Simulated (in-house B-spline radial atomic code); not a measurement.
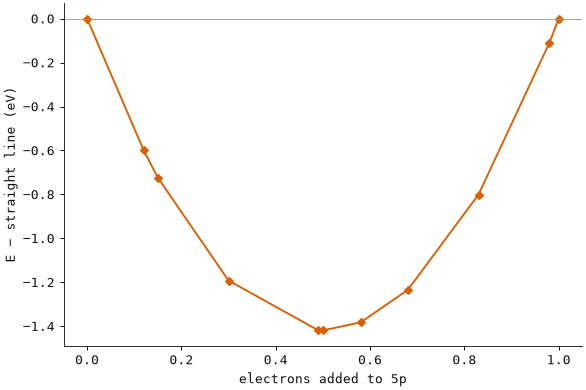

Theory: non-relativistic r2SCAN0, spin-polarised, spherical fractional occupations, point nucleus, basis-set limit (computed with an in-house B-spline radial code). The occupation of the 5p shell is varied from Ce⁶⁺ ([Kr] 4d10 5s2 5p4 (high spin)) to Ce⁵⁺ ([Kr] 4d10 5s2 5p5 (high spin)), with spherical fractional occupations. The plot shows the total energy less the straight line between the end points.

What does the shape say about the method?

The curve is convex (below the straight line), with the largest deviation among the points computed, −1.42 eV, at 0.5. The end points differ by 78.7 eV, the energy to take the electron out. Convexity is the mark of the delocalisation error, which puts fractional charges too low; for p, d and f shells the spherical spreading of the fraction adds to it. Exact exchange at spherical fractional occupations leaves self-interaction in partly filled shells, which adds to the curvature.

Timing: 11 timed runs behind this took 0.17 to 0.19 s of wall time each (median 0.18 s), on one thread (processor not recorded).
